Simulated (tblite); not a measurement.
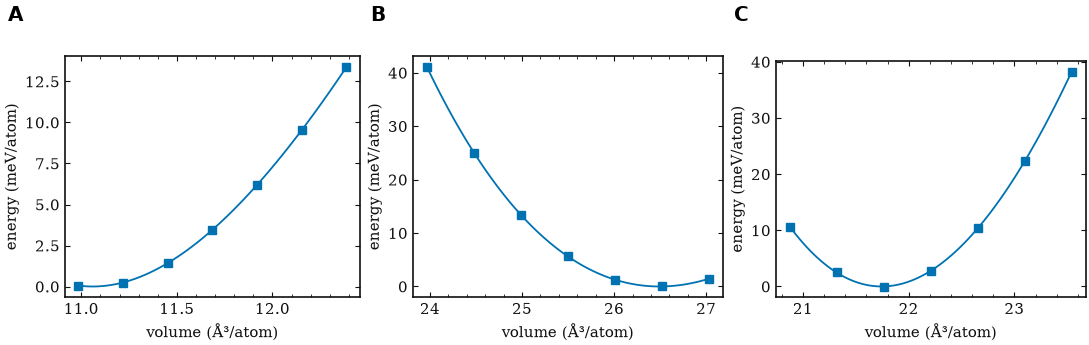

Each panel shows the energy against volume for one of these solids: CaZn₂Sb₂, P-3m1 (No. 164); K₂LiAlH₆, Fm-3m (No. 225); SnAu, P6_3/mmc (No. 194).

How it was computed, with tblite 0.8.0: tight-binding or semiempirical theory, no spin polarisation; energies at scaled volumes of the given cell, shape and fractions fixed, counted from the fit's minimum, third-order Birch-Murnaghan fit. Level: GFN1-xTB.

> Which panel belongs to which solid?

A is K₂LiAlH₆ (energy from 0.06 meV/atom to 13.38 meV/atom, V0 11.06 Å³/atom, B0 36 GPa); B is CaZn₂Sb₂ (energy from 0.00 meV/atom to 41.08 meV/atom, V0 26.49 Å³/atom, B0 44.6 GPa); C is SnAu (energy from −0.04 meV/atom to 38.24 meV/atom, V0 21.74 Å³/atom, B0 92.7 GPa).

For CaZn₂Sb₂, limits of the calculation: gamma point supercell; shape and atomic fractions are frozen while scaling, which makes layered, chain and framework solids too stiff.

For K₂LiAlH₆, limits of the calculation: gamma point supercell; shape and atomic fractions are frozen while scaling, which makes layered, chain and framework solids too stiff.

For SnAu, limits of the calculation: gamma point supercell; spin-orbit coupling left out, heavy elements; shape and atomic fractions are frozen while scaling, which makes layered, chain and framework solids too stiff.

Time and hardware: 24 timed runs behind this took 1.9 to 27 s of wall time each (median 3.2 s), on one thread of Arm Neoverse V1 or Arm Neoverse V2. The hosts were shared with other jobs.
